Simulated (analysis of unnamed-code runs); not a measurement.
# Levels of Nb_Cd in a monolayer of CdCl₂

Nb on a Cd site (Nb_Cd) in a single layer of CdCl₂, cut from the R3̄m crystal, in a cell of 27 atoms before the defect (PBEsol). Dots mark filled levels, one electron each. Some lines hold two levels or more.

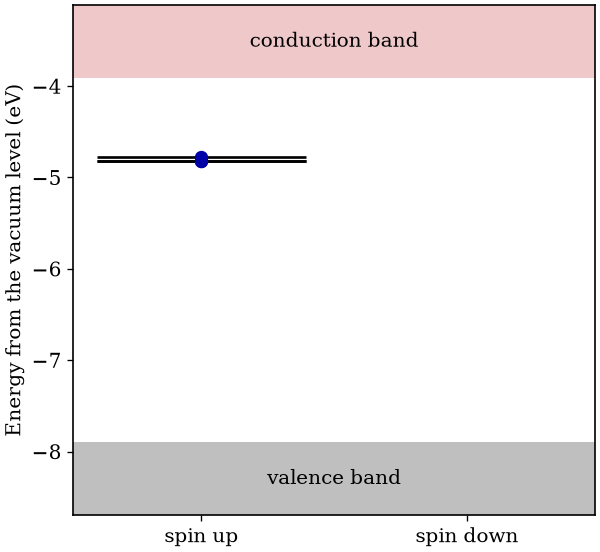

The host's gap runs from 7.90 to 3.91 eV below the vacuum, so it is 3.99 eV wide. PBEsol makes the gap too small as a rule. More than 0.15 eV from its edges the defect has three filled levels, 3.07 eV (spin up), 3.07 eV (spin up) and 3.12 eV (spin up) above the valence edge, and no empty one. With a total moment of 3 μB the two spins have different levels. The neutral defect costs 0.82 eV under Cd-rich and −2.57 eV under Cl-rich conditions, with Nb taken from the pure element. One more level (one empty) lies closer to the band edges and is left out, since in such a cell it can't be told from the host's. The layer was cut from the bulk crystal; whether it can stand alone isn't tested. These are one-particle levels of the neutral defect at the zone centre; they show where charge could go, not at which Fermi level the charge changes.

Values given without a source come from calculations.

Wall times in the study that this comes from, which may hold more runs than are used here (cutoff 420 eV), all on 4 threads of Intel Xeon Platinum 8259CL at 2.50GHz (Skylake/Cascade Lake), shared host:

| run | level | formula | atoms | charge | k-mesh | runs | wall time |
| --- | --- | --- | --- | --- | --- | --- | --- |
| cell relaxation | PBEsol | CdCl2 | 3 | 0 | 10×10×1 | 1 | 15 s |
| SCF | PBEsol | CdCl2 | 27 | 0 | 1×1×1 | 1 | 5 s |
| relaxation of atoms | PBEsol | CdCl2 | 27 | 0 | 1×1×1 | 1 | 15 s |
| SCF and bands | PBEsol | CdCl2 | 3 | 0 | 3×3×1 | 1 | 2.8 s |
| relaxation of atoms | PBEsol, spin-polarised | NbCd8Cl18 | 27 | 0 | 1×1×1 | 2 | 42 to 74 s each |
| relaxation of atoms | PBEsol | NbCd8Cl18 | 27 | +1 | 1×1×1 | 1 | 79 s |
| relaxation of atoms | PBEsol | NbCd8Cl18 | 27 | -1 | 1×1×1 | 1 | 81 s |
| SCF and DOS | PBEsol, spin-polarised | NbCd8Cl18 | 27 | 0 | 1×1×1 | 1 | 1.9 min |
| SCF | PBEsol, spin-polarised | NbCd8Cl18 | 27 | 0 | 1×1×1 | 1 | 60 s |
| SCF | PBEsol | NbCd8Cl18 | 27 | +1 | 1×1×1 | 1 | 45 s |
